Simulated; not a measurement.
# Atomic motion in the optical modes of TiClO

TiClO in the orthorhombic space group Pmmn, with a = 3.174 Å, b = 3.940 Å and c = 7.274 Å. The arrows show how the atoms move in two of the vibrations at the zone centre; half a period later all arrows turn round. Modes computed with LDA by linear response (a plane-wave cutoff of 420 eV and 14 × 12 × 6 k-points), at the computed lattice constants.

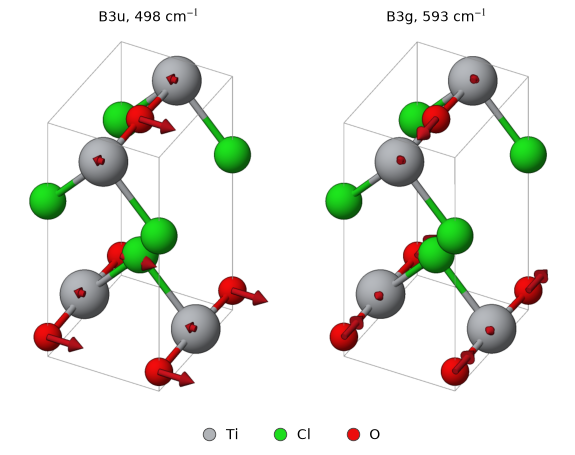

- The B3u mode at 498 cm⁻¹: O has 78 % of the kinetic energy.
- The B3g mode at 593 cm⁻¹: the Cl atoms stay at rest and the Ti atoms and the O atoms move.

Cost of the run (DFPT phonons, LDA, TiClO, 6 atoms, k-mesh 14×12×6, cutoff 420 eV): 7.6 s of wall time on 1 × NVIDIA GB200 (shared by up to 2 runs) with 16 threads of Arm Neoverse V2, shared host.
